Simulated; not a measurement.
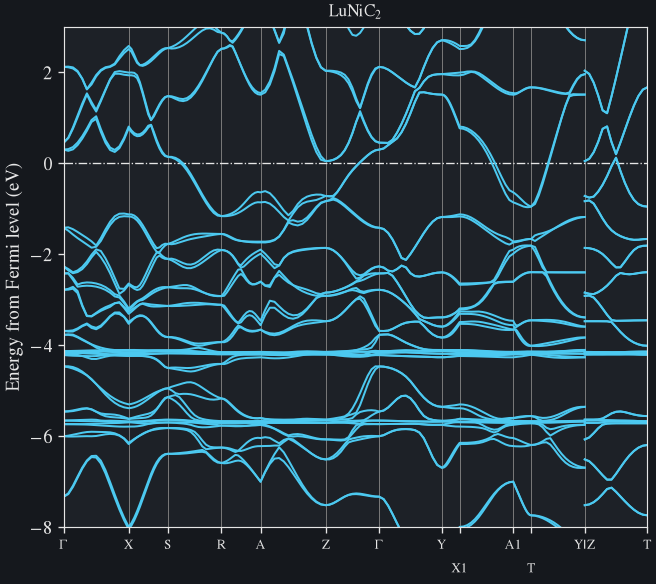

Band structure. Energies are counted from the Fermi level.

Structure: LuNiC$_{2}$, space group Amm2, 4 atoms in the primitive cell; a = 3.45 Å, b = 3.70 Å, c = 3.70 Å, α = 74.00°, β = 90.00°, γ = 90.00°.

Method: PBEsol, built-in PAW, non-collinear spin, ferromagnetic start that ends with little or no moment, spin-orbit coupling, 6×6×6 k mesh, 420 eV cutoff, Fermi-Dirac smearing of 0.05 eV.

Q: Does this material conduct, going by its bands?

A: A metal: bands cross the Fermi level along this path.

Q: Which levels at Y lie nearest to the Fermi level?

A: At Y the nearest levels lie 1.18 eV below and 1.51 eV above the Fermi level.

The PAW data sets were made with another functional. The k mesh is thin for a metal, so its Fermi level is uncertain. Semilocal functionals put the filled 4f levels of Lu too high. The cell is a database's computed one. Bands are joined in order of energy, so crossings between the computed points show as kinks or gaps. In reduced coordinates of the cell that was run, X is (0, 0.392, −0.392), S is (0, 0, −0.5), R is (−0.5, 0, −0.5), A is (−0.5, 0.392, −0.392), Z is (−0.5, 0, 0), Y is (0, −0.5, −0.5), X1 is (0, −0.392, −0.608), A1 is (−0.5, −0.392, −0.608) and T is (−0.5, −0.5, −0.5).

The PBEsol band structure with spin-orbit coupling behind this (4 atoms in its input) took 2.6 min (wall time) on 2 threads of Arm Neoverse V2, with a peak memory of 0.99 GiB. Command: `dft run input.yaml --threads 2 --pin off --max-ram 5632MiB --backend cpu --events-out ev --progress --plain --runs-dir out`. The host was shared with other jobs. The program was a development build.
